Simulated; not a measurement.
# TiAl (Pm-3m): a soft mode frozen in, part 2 of 3

Aim: this structure of TiAl (Pm-3m) is to be tested for unstable modes, and one is followed downhill.

DFT LDA, scalar-relativistic, plane waves, PAW.

So far, highest frequency on the path or at a solved wavevector (cm⁻¹): step 2 (phonons on a q mesh) 353. Also lowest frequency on the path (cm⁻¹): step 2 -127.

The database entry behind the starting cell lists a temperature of 1381 K, so it need not match the best structure at ambient conditions.

### Step 6. Relaxation from the frozen mode

Starting from the lowest point found, all atoms and the cell are let go, so that strain and other modes of the same symmetry can join in.

input.yaml reads:

```yaml
crystal:
  lattice:
    - [-3.1242198621, 0.0, 0.0]
    - [0.0, -3.1242198621, -3.1242198621]
    - [0.0, -3.1242198621, 3.1242198621]
  atoms:
    - { symbol: Ti, position: [0.5, -0.0224018375, 0.4775981625] }
    - { symbol: Ti, position: [0.5, 0.5224018375, 0.0224018375] }
    - { symbol: Al, position: [1.0, 1.0224055934, -0.0224055934] }
    - { symbol: Al, position: [1.0, 0.4775944066, 0.5224055934] }
kpoints:
  mp_grid: { grid: [14, 10, 10] }
hamiltonian:
  xc: lda
scf:
  occupations: { method: methfessel_paxton, width: 0.2 }
output:
  forces: true
  stress: true
  eigenvalues: true
relax:
  adjacent_minimum: "off"
  f_tol: 0.002
  max_steps: 120
  cell: { stress_tol: 0.03 }
```

Run with:

```
dft run input.yaml --threads 4 --pin off --max-ram 7168MiB --backend cpu --events-out ev --progress --plain --runs-dir out
```

Numbers of over 12 decimals in the logs are rounded to 6 here.

The log of the run:

```text
[...]
Crystal: 4 atoms, lattice volume = 60.989 Å³
Basis set: ecut = 420 eV, 1195 PW (Γ)
Bands: 19, of which v1, the nominal top of the filled ones, is band 15 counted from 1 (14 counted from 0)
Symmetry: 8 space group operations
[...]
k-points: 248 of 1400
[...]
SCF iter   1: F=—  HF=-5927.535818 eV  |F-HF|=—  |Δ(HF+E_count)|=         —  Δρ=7.95e-3  dr2=5.35e-2  ethr=1.77e-3  ⟨swp⟩=5.3  Hψ=22368  notcnv=0
[...]
SCF iter   6: F=-5927.522419 eV  HF=-5927.522419 eV  |F-HF|=3.14e-8  |Δ(HF+E_count)|=   1.16e-7  S|Δr|=    0.00e0  Δρ=1.06e-5  dr2=5.25e-8  ethr=3.33e-10  ⟨swp⟩=5.7  Hψ=19863  notcnv=0
SCF 1 converged in 6 iterations: F = -5927.522419 eV  dr2 = 5.25e-8
[...]
relax step   1: F+E_penalty+E_count = -5927.52241852 eV  Δ(F+E_penalty+E_count) = +0.000e0 eV  max|allowed force component| = 1.130e-1 eV/Å  Δτ_max = 0.0000 Å  P = +0.364 GPa  Ω = 60.989 Å³  (6 SCF iters, dr2 threshold 1.00e-7 eV, accepted)
Crystal: 4 atoms, lattice volume = 61.089 Å³
Basis set: ecut = 420 eV, 1187 PW (Γ)
[...]
iter 1 solved again at ethr=7.13e-5 eV; its pass at ethr=3.10e-3 eV (dr2=2.14e-2 eV) is discarded
[...]
SCF iter   6: F=-5927.595844 eV  HF=-5927.595844 eV  |F-HF|=1.05e-8  |Δ(HF+E_count)|=   1.56e-7  S|Δr|=    0.00e0  Δρ=7.02e-6  dr2=2.92e-8  ethr=1.33e-9  ⟨swp⟩=6.0  Hψ=22026  notcnv=0
SCF 2 converged in 6 iterations: F = -5927.595844 eV  dr2 = 2.92e-8
relax step   2: F+E_penalty+E_count = -5927.59584366 eV  Δ(F+E_penalty+E_count) = -7.343e-2 eV  max|allowed force component| = 1.583e-1 eV/Å  Δτ_max = 0.0325 Å  P = +0.113 GPa  Ω = 61.089 Å³  energy of the carried Pulay correction = -3.702e-5 eV  (6 SCF iters, dr2 threshold 4.00e-7 eV, accepted)
Crystal: 4 atoms, lattice volume = 60.972 Å³
Basis set: ecut = 420 eV, 1173 PW (Γ)
[...]
SCF iter   6: F=-5927.661784 eV  HF=-5927.661784 eV  |F-HF|=1.62e-8  |Δ(HF+E_count)|=   1.83e-7  S|Δr|=    0.00e0  Δρ=9.03e-6  dr2=4.20e-8  ethr=1.33e-9  ⟨swp⟩=6.1  Hψ=23288  notcnv=0
SCF 3 converged in 6 iterations: F = -5927.661784 eV  dr2 = 4.20e-8
relax step   3: F+E_penalty+E_count = -5927.66178403 eV  Δ(F+E_penalty+E_count) = -6.594e-2 eV  max|allowed force component| = 2.120e-1 eV/Å  Δτ_max = 0.0486 Å  P = +0.645 GPa  Ω = 60.972 Å³  energy of the carried Pulay correction = +6.656e-6 eV  (6 SCF iters, dr2 threshold 4.00e-7 eV, accepted)
[... from here on, the SCF cycles and remarks between the steps are left out ...]
relax step   4: F+E_penalty+E_count = -5927.60181031 eV  Δ(F+E_penalty+E_count) = +5.997e-2 eV  max|allowed force component| = 1.165e0 eV/Å  Δτ_max = 0.1576 Å  P = +0.905 GPa  Ω = 61.550 Å³  energy of the carried Pulay correction = -2.075e-4 eV  (6 SCF iters, dr2 threshold 4.00e-7 eV, rejected (line search))
relax step   5: F+E_penalty+E_count = -5927.69123673 eV  Δ(F+E_penalty+E_count) = -2.945e-2 eV  max|allowed force component| = 1.521e-1 eV/Å  Δτ_max = 0.0303 Å  P = -0.154 GPa  Ω = 61.464 Å³  energy of the carried Pulay correction = -1.757e-4 eV  (9 SCF iters, accepted)
relax step   6: F+E_penalty+E_count = -5927.71086715 eV  Δ(F+E_penalty+E_count) = -1.963e-2 eV  max|allowed force component| = 6.583e-2 eV/Å  Δτ_max = 0.0291 Å  P = +0.108 GPa  Ω = 61.444 Å³  energy of the carried Pulay correction = -1.683e-4 eV  (5 SCF iters, dr2 threshold 4.00e-7 eV, accepted)
relax step   7: F+E_penalty+E_count = -5927.74191541 eV  Δ(F+E_penalty+E_count) = -3.105e-2 eV  max|allowed force component| = 2.188e-1 eV/Å  Δτ_max = 0.0326 Å  P = +0.178 GPa  Ω = 61.370 Å³  energy of the carried Pulay correction = -1.411e-4 eV  (6 SCF iters, dr2 threshold 4.00e-7 eV, accepted)
relax step   8: F+E_penalty+E_count = -5927.76592183 eV  Δ(F+E_penalty+E_count) = -2.401e-2 eV  max|allowed force component| = 4.535e-1 eV/Å  Δτ_max = 0.0197 Å  P = +0.301 GPa  Ω = 61.255 Å³  energy of the carried Pulay correction = -9.836e-5 eV  (6 SCF iters, dr2 threshold 4.00e-7 eV, accepted)
relax step   9: F+E_penalty+E_count = -5927.79573317 eV  Δ(F+E_penalty+E_count) = -2.981e-2 eV  max|allowed force component| = 2.981e-1 eV/Å  Δτ_max = 0.0504 Å  P = -0.074 GPa  Ω = 61.025 Å³  energy of the carried Pulay correction = -1.304e-5 eV  (6 SCF iters, dr2 threshold 4.00e-7 eV, accepted)
relax step  10: F+E_penalty+E_count = -5927.86241278 eV  Δ(F+E_penalty+E_count) = -6.668e-2 eV  max|allowed force component| = 3.936e-1 eV/Å  Δτ_max = 0.1011 Å  P = -0.640 GPa  Ω = 61.039 Å³  energy of the carried Pulay correction = -1.843e-5 eV  (6 SCF iters, dr2 threshold 4.00e-7 eV, accepted)
relax step  11: F+E_penalty+E_count = -5927.93142991 eV  Δ(F+E_penalty+E_count) = -6.902e-2 eV  max|allowed force component| = 1.186e-1 eV/Å  Δτ_max = 0.1410 Å  P = +0.483 GPa  Ω = 60.161 Å³  energy of the carried Pulay correction = +3.103e-4 eV  (6 SCF iters, dr2 threshold 4.00e-7 eV, accepted)
relax step  12: F+E_penalty+E_count = -5927.94098662 eV  Δ(F+E_penalty+E_count) = -9.557e-3 eV  max|allowed force component| = 2.561e-3 eV/Å  Δτ_max = 0.0227 Å  P = +0.033 GPa  Ω = 60.404 Å³  energy of the carried Pulay correction = +2.187e-4 eV  (5 SCF iters, dr2 threshold 4.00e-7 eV, accepted)
relax step  13: F+E_penalty+E_count = -5927.94126593 eV  Δ(F+E_penalty+E_count) = -2.793e-4 eV  max|allowed force component| = 1.969e-4 eV/Å  Δτ_max = 0.0008 Å  P = +0.003 GPa  Ω = 60.443 Å³  energy of the carried Pulay correction = +2.041e-4 eV  (4 SCF iters, dr2 threshold 2.05e-7 eV, accepted)
relax step  14: F+E_penalty+E_count = -5928.01545849 eV  Δ(F+E_penalty+E_count) = -7.419e-2 eV  max|allowed force component| = 2.244e-4 eV/Å  Δτ_max = 0.0000 Å  P = +1.452 GPa  Ω = 60.443 Å³  stress off target by 3.96e0 GPa  SCF on the basis re-selected at this cell (its energy is not comparable with the rows above)  (7 SCF iters)
relax step  15: F+E_penalty+E_count = -5928.04270779 eV  Δ(F+E_penalty+E_count) = -2.725e-2 eV  max|allowed force component| = 4.005e-4 eV/Å  Δτ_max = 0.0001 Å  P = -0.021 GPa  Ω = 61.180 Å³  energy of the carried Pulay correction = -2.994e-4 eV  (5 SCF iters, dr2 threshold 4.00e-7 eV, accepted)
relax step  16: F+E_penalty+E_count = -5928.04175795 eV  Δ(F+E_penalty+E_count) = +9.498e-4 eV  max|allowed force component| = 5.961e-3 eV/Å  Δτ_max = 0.0005 Å  P = -0.291 GPa  Ω = 61.303 Å³  energy of the carried Pulay correction = -3.557e-4 eV  (5 SCF iters, dr2 threshold 4.00e-7 eV, rejected (line search))
relax step  17: F+E_penalty+E_count = -5928.04771730 eV  Δ(F+E_penalty+E_count) = -5.010e-3 eV  max|allowed force component| = 3.269e-5 eV/Å  Δτ_max = 0.0000 Å  P = +0.074 GPa  Ω = 61.143 Å³  energy of the carried Pulay correction = -2.881e-4 eV  (8 SCF iters, accepted)
relax step  18: F+E_penalty+E_count = -5928.04774384 eV  Δ(F+E_penalty+E_count) = -2.655e-5 eV  max|allowed force component| = 6.858e-4 eV/Å  Δτ_max = 0.0001 Å  P = -0.025 GPa  Ω = 61.190 Å³  energy of the carried Pulay correction = -3.070e-4 eV  (3 SCF iters, dr2 threshold 7.84e-8 eV, accepted)
relax step  19: F+E_penalty+E_count = -5928.04775005 eV  Δ(F+E_penalty+E_count) = -6.207e-6 eV  max|allowed force component| = 5.108e-5 eV/Å  Δτ_max = 0.0001 Å  P = +0.000 GPa  Ω = 61.178 Å³  energy of the carried Pulay correction = -3.022e-4 eV  (3 SCF iters, dr2 threshold 3.15e-9 eV, accepted)
relax step  20: F+E_penalty+E_count = -5928.04875619 eV  Δ(F+E_penalty+E_count) = -1.006e-3 eV  max|allowed force component| = 2.154e-5 eV/Å  Δτ_max = 0.0000 Å  P = +0.031 GPa  Ω = 61.178 Å³  stress off target by 9.98e-2 GPa  SCF on the basis re-selected at this cell (its energy is not comparable with the rows above)  (5 SCF iters)
relax step  21: F+E_penalty+E_count = -5928.04876826 eV  Δ(F+E_penalty+E_count) = -1.207e-5 eV  max|allowed force component| = 2.762e-5 eV/Å  Δτ_max = 0.0000 Å  P = +0.002 GPa  Ω = 61.192 Å³  energy of the carried Pulay correction = -5.495e-6 eV  (3 SCF iters, dr2 threshold 2.49e-8 eV, accepted)
[...]
SCF iter   4: F=-5928.048773 eV  HF=-5928.048773 eV  |F-HF|=9.09e-13  |Δ(HF+E_count)|=  6.55e-11  S|Δr|=    0.00e0  Δρ=1.01e-7  dr2=4.20e-12  ethr=1.00e-12  ⟨swp⟩=3.8  Hψ=20156  notcnv=0
SCF 22 converged in 4 iterations: F = -5928.048773 eV  dr2 = 4.20e-12
relax step  22: F+E_penalty+E_count = -5928.04877253 eV  Δ(F+E_penalty+E_count) = -4.274e-6 eV  max|allowed force component| = 2.749e-5 eV/Å  Δτ_max = 0.0000 Å  P = +0.002 GPa  Ω = 61.192 Å³  stress off target by 7.43e-3 GPa  SCF on the basis re-selected at this cell (its energy is not comparable with the rows above)  (4 SCF iters)
[...]
SCF converged after 4 iterations
[...]
Free energy (F): -5928.048773 eV
[...]
Internal energy: -5928.050006 eV  (E = F + TS)
E sigma→0 (E₀):  -5928.049081 eV
Entropy (-TS):   0.001233 eV (0.308 meV/atom)
Fermi energy:    11.485814 eV
[...]
--- Forces (eV/Å), atoms counted from 1 ---
  atom   1  Ti     0.00000000    -0.00000212     0.00000000
  atom   2  Ti     0.00000000     0.00000212     0.00000000
  atom   3  Al     0.00000000     0.00000000     0.00002749
  atom   4  Al     0.00000000     0.00000000    -0.00002749
  max |Σ_I F_I| component: 0.00e0 eV/Å
--- Stress (GPa, compression-positive) ---
       -0.004438       0.000000       0.000000
        0.000000       0.007429       0.000000
        0.000000       0.000000       0.002823
  P = ⅓ Tr σ = 0.0019 GPa (0.019 kbar)
--- Band table (eV; the first three rows and the last of 248) ---
  k-point 0: bands = [... 11 lower, 9.4961, 10.2787, 10.4804, 10.5614, 11.2047, 12.8846, 13.3276, 13.7748]
  k-point 1: bands = [... 11 lower, 9.4344, 9.8745, 10.5884, 10.8571, 11.2029, 12.9246, 13.3602, 13.7814]
  k-point 2: bands = [... 11 lower, 9.2701, 9.6237, 10.6636, 11.1550, 11.2037, 13.0324, 13.4560, 13.7805]
  k-point 247: bands = [... 11 lower, 10.2844, 10.4905, 11.0236, 11.1199, 11.1279, 11.1958, 11.2015, 12.8889]
--- Relaxed structure (19 steps of the walk, 17 accepted, 3 SCFs on fresh bases) ---
  F+E_penalty+E_count = -5928.04877253 eV   max|allowed force component| = 2.749e-5 eV/Å   (the final SCF, on the basis selected at the relaxed cell)
  cell:  # Å, volume = 61.1915 Å³
    - [-2.763165, 0.0, 0.0]
    - [0.0, -4.003461, -2.765789]
    - [0.0, -4.003461, 2.765789]
  atoms:
    - { symbol: Ti, position: [0.5, -3.849558493362881e-7, 0.500000] }
    - { symbol: Ti, position: [0.5, 0.500000, 3.849558493917993e-7] }
    - { symbol: Al, position: [1.0, 1.000001, -8.461418997685044e-7] }
    - { symbol: Al, position: [1.0, 0.499999, 0.500001] }
```

The job ended after 84 s (4 threads of Arm Neoverse V2, shared host; peak memory 0.55 GiB).

Step by step:

| step | energy less that of the first step (eV) | largest force component (eV/Å) | pressure (GPa) | volume (Å³) |
| --- | --- | --- | --- | --- |
| 1 | 0.0000 | 0.1130 | 0.36 | 60.99 |
| 2 | -0.0734 | 0.1583 | 0.11 | 61.09 |
| 3 | -0.1394 | 0.2120 | 0.64 | 60.97 |
| 4 | -0.0794 | 1.1648 | 0.91 | 61.55 |
| 5 | -0.1688 | 0.1521 | -0.15 | 61.46 |
| 6 | -0.1884 | 0.0658 | 0.11 | 61.44 |
| 7 | -0.2195 | 0.2188 | 0.18 | 61.37 |
| 8 | -0.2435 | 0.4535 | 0.30 | 61.25 |
| 9 | -0.2733 | 0.2981 | -0.07 | 61.02 |
| 10 | -0.3400 | 0.3936 | -0.64 | 61.04 |
| 11 | -0.4090 | 0.1186 | 0.48 | 60.16 |
| 12 | -0.4186 | 0.0026 | 0.03 | 60.40 |
| 13 | -0.4188 | 0.0002 | 0.00 | 60.44 |
| 14* | -0.4930 | 0.0002 | 1.45 | 60.44 |
| 15 | -0.5203 | 0.0004 | -0.02 | 61.18 |
| 16 | -0.5193 | 0.0060 | -0.29 | 61.30 |
| 17 | -0.5253 | 0.0000 | 0.07 | 61.14 |
| 18 | -0.5253 | 0.0007 | -0.03 | 61.19 |
| 19 | -0.5253 | 0.0001 | 0.00 | 61.18 |
| 20* | -0.5263 | 0.0000 | 0.03 | 61.18 |
| 21 | -0.5263 | 0.0000 | 0.00 | 61.19 |
| 22* | -0.5264 | 0.0000 | 0.00 | 61.19 |

Relaxation steps marked * repeat the geometry before them on a plane-wave basis chosen anew for their cell, so energy and pressure can jump there. Relaxation steps 4, 16 were tried and not accepted.

The run keeps the 8 symmetry operations that it works with, so distortions that break them were not tested.

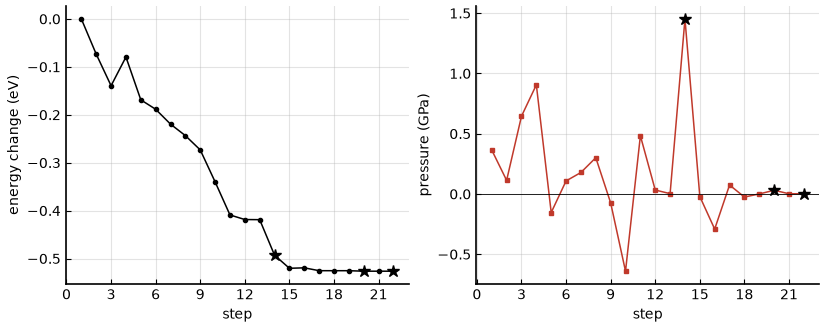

Energy and pressure along the relaxation. Stars mark steps on a basis chosen anew.

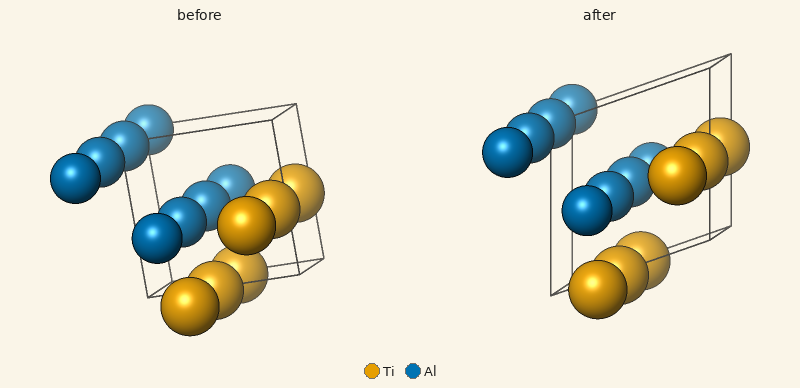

The structure before and after the relaxation, drawn at the same scale.

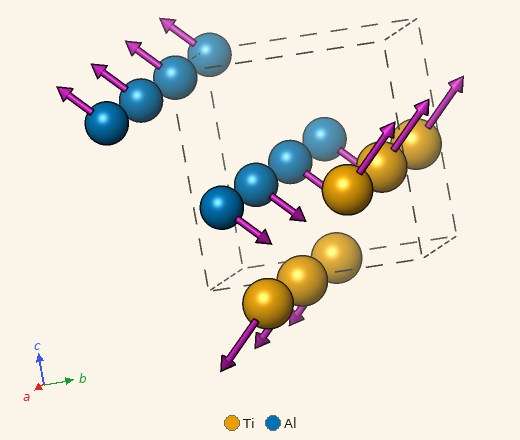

Displacements in the relaxation, exaggerated, measured against the changing cell; the longest in the cell stands for 0.18 Å. 3×1×1 cells are drawn. Some periodic images of atoms are drawn too.

| cell as run | before | after | change |
| --- | --- | --- | --- |
| a (Å) | 3.124 | 2.763 | -11.6 % |
| b (Å) | 4.418 | 4.866 | +10.1 % |
| c (Å) | 4.418 | 4.866 | +10.1 % |
| α (°) | 90.00 | 69.28 | -23.0 % |
| volume (Å³/atom) | 15.25 | 15.30 | +0.3 % |

The atoms that moved most (Å, as changes of fractional coordinates times the final cell):

| atom | dx | dy | dz | length |
| --- | --- | --- | --- | --- |
| Ti2 | 0.000 | 0.179 | 0.000 | 0.179 |
| Ti1 | 0.000 | -0.179 | 0.000 | 0.179 |
| Al3 | 0.000 | 0.000 | 0.124 | 0.124 |
| Al4 | 0.000 | 0.000 | -0.124 | 0.124 |

Final coordinates:

```cif
data_structure
_symmetry_space_group_name_H-M 'P 1'
_symmetry_Int_Tables_number 1
_cell_length_a 2.7632
_cell_length_b 4.8659
_cell_length_c 4.8659
_cell_angle_alpha 69.277
_cell_angle_beta 90.000
_cell_angle_gamma 90.000
_cell_volume 61.19
loop_
_atom_site_label
_atom_site_type_symbol
_atom_site_fract_x
_atom_site_fract_y
_atom_site_fract_z
_atom_site_occupancy
Ti1 Ti 0.50000 0.00000 0.50000 1
Ti2 Ti 0.50000 0.50000 0.00000 1
Al3 Al 0.00000 0.00000 0.00000 1
Al4 Al 0.00000 0.50000 0.50000 1
```

This step gave:

```
pressure        : 0.001938 GPa
volume per atom : 15.30 Å³
```

The distorted start has space group Cmmm; the relaxation ends in P4/mmm.

### Step 7. The new phase in its own primitive cell

The relaxed structure is symmetrised, reduced to its primitive cell and relaxed tightly, as its phonons need.

System of this step: TiAl (P4/mmm). The structure is tetragonal, space group P4/mmm (No. 123). Conventional cell: a = 2.764 Å, b = 2.764 Å, c = 4.003 Å, α = 90.00°, β = 90.00°, γ = 90.00°. Nearest to Ti lie 4 Ti at 2.76 Å and 8 Al at 2.80 Å. Nearest to Al lie 4 Al at 2.76 Å and 8 Ti at 2.80 Å. Farther neighbours are not listed.

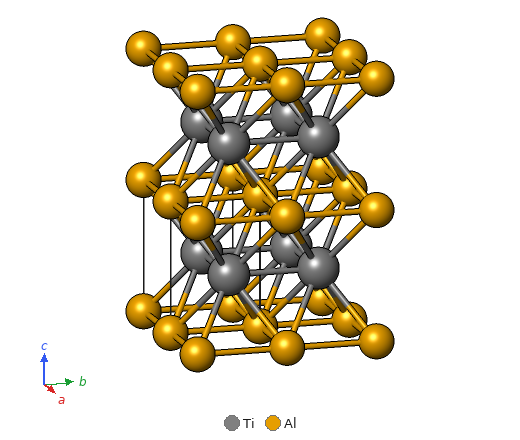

The cell of this step (titanium grey, aluminium orange). 2×2×2 cells are drawn. Some periodic images of atoms are drawn too.

input.yaml, the sections that differ from step 6:

```yaml
crystal:
  lattice:
    - [2.7644768332, 0.0, 0.0]
    - [0.0, 2.7644768332, 0.0]
    - [0.0, 0.0, 4.0034610175]
  atoms:
    - { symbol: Ti, position: [0.5, 0.5, 0.5] }
    - { symbol: Al, position: [0.0, 0.0, 0.0] }
kpoints:
  mp_grid: { grid: [16, 16, 10] }
relax:
  adjacent_minimum: "off"
  f_tol: 0.001
  max_steps: 60
  cell: { stress_tol: 0.01 }
# hamiltonian, scf, output: as in step 6
```

The log of the run:

```text
[...]
Crystal: 2 atoms, lattice volume = 30.596 Å³
Basis set: ecut = 420 eV, 617 PW (Γ)
Bands: 12, of which v1, the nominal top of the filled ones, is band 8 counted from 1 (7 counted from 0)
Symmetry: 16 space group operations
[...]
k-points: 270 of 2560
[...]
k-point 269: bands = [... 4 lower, 8.7684, 9.1061, 9.1061, 13.5327, 13.7295, 14.2864, 15.9606, 15.9606]
--- Relaxed structure (3 steps of the walk, 3 accepted, 1 SCFs on fresh bases) ---
[...]
cell:  # Å, volume = 30.5973 Å³
    - [2.766334, 0, 0.0]
    - [0, 2.766334, 0.0]
    - [0.0, 0.0, 3.998283]
  atoms:
    - { symbol: Ti, position: [0.5, 0.5, 0.500000] }
    - { symbol: Al, position: [0, 0, 0.0] }
[key lines of the parts left out:]
SCF converged after 4 iterations
Free energy (F): -2964.025538 eV
Fermi energy:    11.471671 eV
P = ⅓ Tr σ = -0.0085 GPa (-0.085 kbar)
```

It took 4.6 s on 4 threads; peak memory 0.41 GiB; 17 s of CPU time.

Step by step:

| step | energy less that of the first step (eV) | largest force component (eV/Å) | pressure (GPa) | volume (Å³) |
| --- | --- | --- | --- | --- |
| 1 | 0.0000 | 0.0000 | 0.00 | 30.60 |
| 2 | 0.0000 | 0.0000 | 0.01 | 30.59 |
| 3 | 0.0000 | 0.0000 | -0.01 | 30.60 |
| 4* | 0.0000 | 0.0000 | -0.01 | 30.60 |

Relaxation steps marked * repeat the geometry before them on a plane-wave basis chosen anew for their cell, so energy and pressure can jump there.

The run keeps the 16 symmetry operations that it works with, so distortions that break them were not tested.

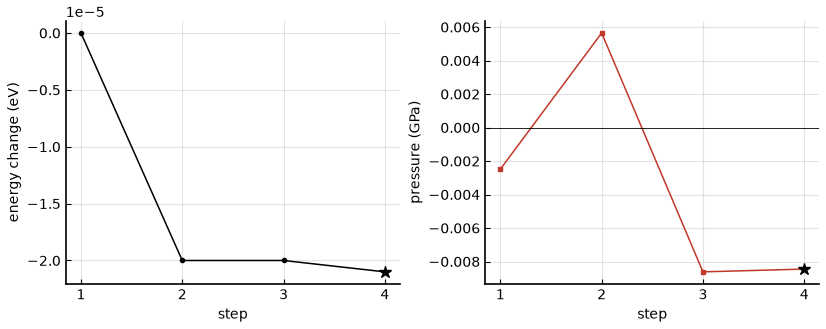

Energy and pressure along the relaxation. Stars mark steps on a basis chosen anew.

| conventional cell, symmetrised | before | after | change |
| --- | --- | --- | --- |
| a (Å) | 2.764 | 2.766 | +0.1 % |
| b (Å) | 2.764 | 2.766 | +0.1 % |
| c (Å) | 4.003 | 3.998 | -0.1 % |
| volume (Å³/atom) | 15.30 | 15.30 | +0.0 % |

The relaxed structure:

```cif
data_structure
_symmetry_space_group_name_H-M 'P 1'
_symmetry_Int_Tables_number 1
_cell_length_a 2.7663
_cell_length_b 2.7663
_cell_length_c 3.9983
_cell_angle_alpha 90.000
_cell_angle_beta 90.000
_cell_angle_gamma 90.000
_cell_volume 30.60
loop_
_atom_site_label
_atom_site_type_symbol
_atom_site_fract_x
_atom_site_fract_y
_atom_site_fract_z
_atom_site_occupancy
Ti1 Ti 0.50000 0.50000 0.50000 1
Al2 Al 0.00000 0.00000 0.00000 1
```

Numbers from this step:

```yaml
pressure: -0.008451 GPa
```

The forces vanish by symmetry and the pressure is -0.008 GPa, within the tolerances set. The cell now holds 15.30 Å³/atom.

(Part 2 of 3 ends here.)

[Logs are printed without paths, hosts, clocks, repeated set-up lines and the standing remarks that a program may print on its own settings, such as how far it seeks lower states.]

[Hosts, paths, dates, database ids (printed as entryN), source tags and the programs' standing remarks are cut or masked in the printed files.]
